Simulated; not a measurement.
# How the lattice of Ca₃TlN takes up heat

Ca₃TlN in the cubic space group Pm3̄m, a = 4.875 Å. The phonons behind the curve were computed with PBEsol by linear response on a 2 × 2 × 2 mesh of wavevectors, at the computed lattice constants.

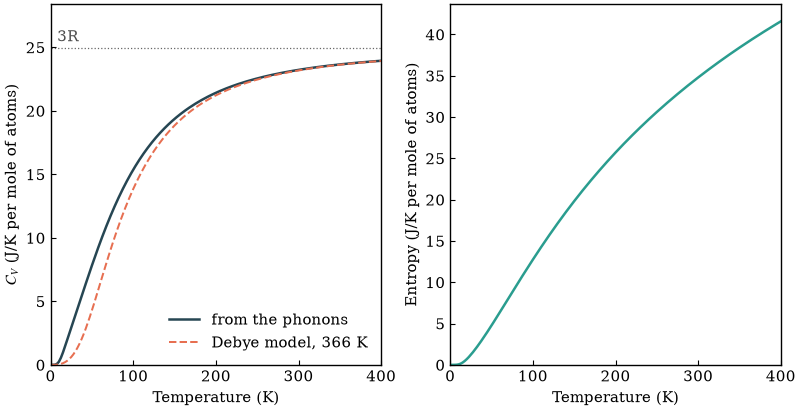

At 300 K the heat capacity is 23.2 J/K per mole of atoms, 93 % of the classical 3R = 24.9. Half of 3R is reached at 77 K and 90 % at 244 K. The highest phonon frequency is 365 cm⁻¹, which corresponds to 525 K: far below that temperature the stiffest modes are hardly excited. The dashed line is a Debye model with 366 K, taken from the second moment of the spectrum. It departs most near 45 K, where it is 3.6 J/K lower than the sum over the computed modes. The vibrational entropy at 300 K is 34.7 J/K per mole of atoms. All of this is harmonic, at constant volume.

The structure is taken as given: this run doesn't tell whether it is the form that the compound takes at room conditions.

Cost of the run (DFPT phonons, PBEsol, Ca3TlN, 5 atoms, k-mesh 8×8×8, cutoff 420 eV, q-mesh 2×2×2): 4.6 min of wall time on 4 threads of Arm Neoverse V1, shared host.
